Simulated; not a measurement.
**Run report: Si⁺, atomic calculation**

System: Si⁺ (Z = 14, 13 electrons) in the configuration [He] 2s1 2p6 3s2 3p2 (high spin).
Method: scalar-relativistic Kohn-Sham, BLYP, spin-polarised, spherical densities, finite nucleus (the in-house radial solver).

### Log
```
1s      1   1.0000         -67.04729775
2s      1   1.0000          -6.19405450
2p      1   3.0000          -4.60978192
3s      1   1.0000          -0.84129792
3p      1   2.0000          -0.53474231
1s      2   1.0000         -66.96989979
2s      2   0.0000          -6.05452607
2p      2   3.0000          -4.47976870
3s      2   1.0000          -0.76335189
3p      2   0.0000          -0.46571576
Etot -284.4518978737049
Ekin 285.202630223427
Encl -669.7879427241094
Eh 119.9528881312564
Exc -19.819473504278957
err 1.1302482350403563e-09
it 25
```

### Orbitals

| orbital | occupation | energy (eV) | ⟨r⟩ (bohr) | outer maximum (bohr) |
| --- | --- | --- | --- | --- |
| 1s up | 1 | −1824.4 | 0.1112 | 0.0725 |
| 1s down | 1 | −1822.3 | 0.1112 | 0.0726 |
| 2s up | 1 | −168.549 | 0.5541 | 0.449 |
| 2s down | 0 | −164.752 | 0.5568 | 0.450 |
| 2p up | 3 | −125.439 | 0.5165 | 0.380 |
| 2p down | 3 | −121.901 | 0.5189 | 0.380 |
| 3s up | 1 | −22.893 | 1.878 | 1.61 |
| 3s down | 1 | −20.772 | 1.909 | 1.61 |
| 3p up | 2 | −14.551 | 2.162 | 1.79 |
| 3p down | 0 | −12.673 | 2.249 | 1.82 |

### Slater integrals of the outer shells (hartree)

| integral | value |
| --- | --- |
| F0(3p,3p) | 0.4180 |
| F2(3p,3p) | 0.2117 |
| F0(3p,3s) | 0.4458 |
| G1(3p,3s) | 0.2946 |
| F0(3p,2p) | 0.5696 |
| F2(3p,2p) | 0.0944 |
| G0(3p,2p) | 0.0380 |
| G2(3p,2p) | 0.0376 |
| F0(3p,2s) | 0.5639 |
| G1(3p,2s) | 0.0295 |
| F0(3s,3s) | 0.4799 |
| F0(3s,2p) | 0.6374 |
| G1(3s,2p) | 0.0471 |
| F0(3s,2s) | 0.6326 |
| G0(3s,2s) | 0.0375 |
| F0(2p,2p) | 1.7780 |
| F2(2p,2p) | 0.8215 |
| F0(2p,2s) | 1.6923 |
| G1(2p,2s) | 1.0077 |
| F0(2s,2s) | 1.6361 |

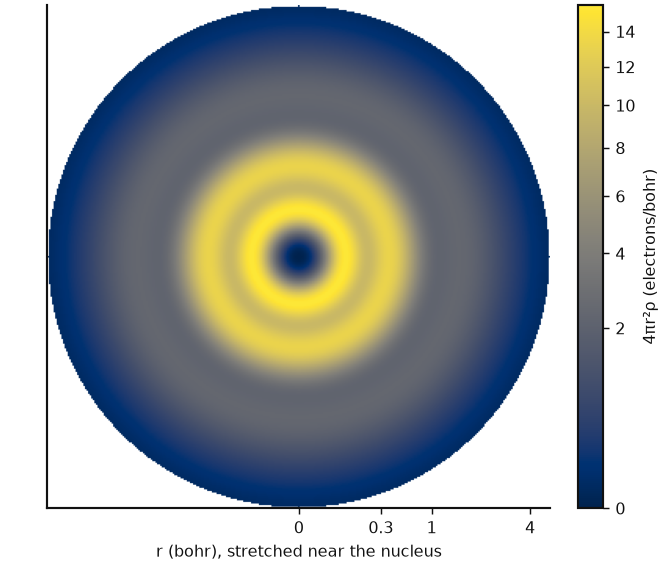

Figure 1. The radial density 4πr²ρ as a disc about the nucleus, with the radius drawn as r to the power 0.4. There are 3 maxima, at r = 0.0761, 0.383 and 1.62 bohr, parted by minima at 0.197 and 1.19 bohr, inside which lie 2.2 and 9.3 electrons.

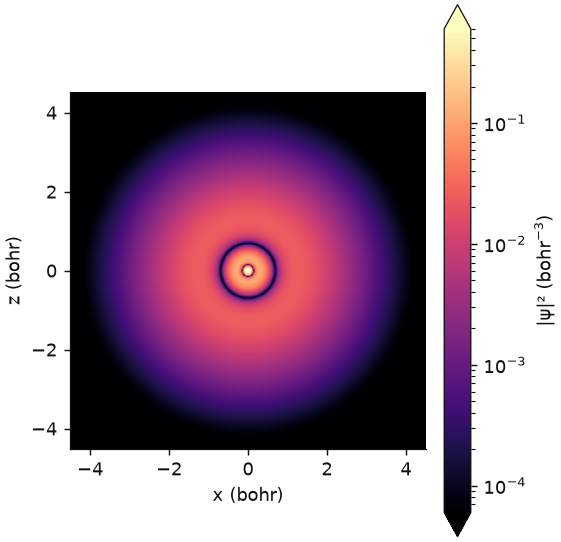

Figure 2. The 3s orbital of up spin. In the xz plane through the nucleus, the colour gives |ψ|² on a logarithmic scale. The radial function comes from the spherical calculation and is multiplied by a real spherical harmonic; the overall sign is chosen so that the largest lobe of P(r) is positive; at the scalar-relativistic level it is the large component. It has no angular node and 2 radial nodes, at r = 0.148 and 0.694 bohr. The outermost maximum of P² lies at 1.61 bohr, ⟨r⟩ = 1.88 bohr, 90 % of the charge lies within 2.82 bohr, and the eigenvalue is −22.9 eV, with 1 electron in the shell for this spin.

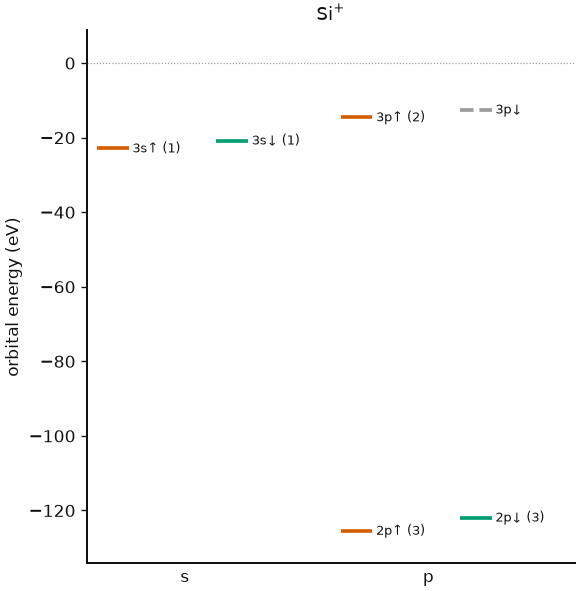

Figure 3. The outer levels are drawn by angular momentum (occupations in brackets, up spins at the left of each column and down spins at the right, empty levels dashed). The highest occupied level is 3p up at −14.6 eV. The highest 3 occupied levels, from the top down, are 3p up (−14.6 eV), 3s down (−20.8 eV), 3s up (−22.9 eV). The lowest empty level drawn is 3p down at −12.7 eV. The largest exchange splitting (down less up) among the shells drawn in both spins is that of 2p, 3.54 eV. The open 2s shell lies under a filled one.

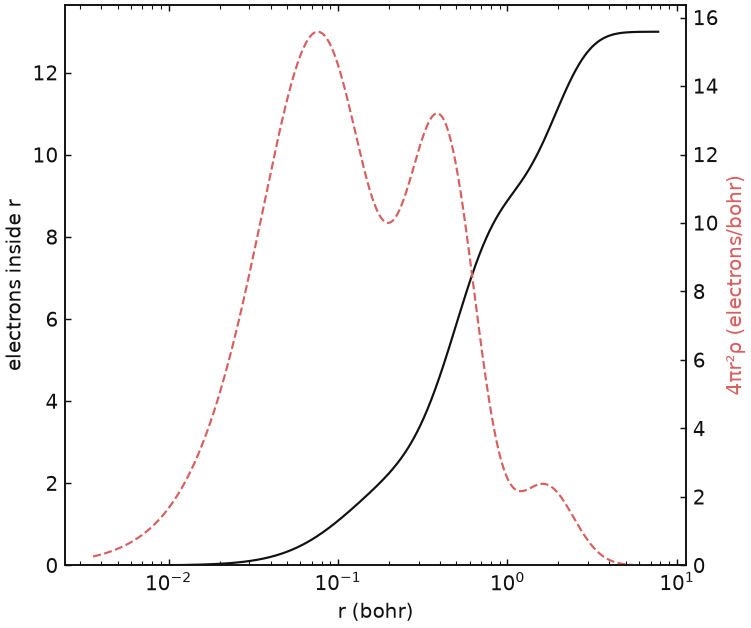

Figure 4. The number of electrons inside radius r (solid) and the radial density 4πr²ρ (dashed). The count levels off at 13 electrons. Half of them lie within 0.557 bohr, 90 % within 2.28 bohr and 99 % within 3.81 bohr. The radial density has minima at 0.197 and 1.19 bohr, where the count stands at 2.2 and 9.3; these part the shells that the density resolves.

### Input
```
Z 14
configuration [He] 2s1 2p6 3s2 3p2
relativity scalar-relativistic
functional b88,lyp
spin polarised
nucleus finite rms 3.1224 fm
c 137.035999084
```

Energies in input and log are in hartree, lengths in bohr (the nuclear radius in fm).

### Results in brief

```tsv
quantity	value
outcome	converged
total energy	−284.451898 hartree
kinetic energy	285.202630 hartree
electron–nucleus energy	−669.787943 hartree
Hartree energy	119.952888 hartree
exchange–correlation energy	−19.819474 hartree
radius at density 0.001 e/bohr³	3.89 bohr
SCF iterations	25
hardware	1 CPU thread, shared host
```

The run behind this took 0.2 s (wall time) on one thread (processor not recorded).
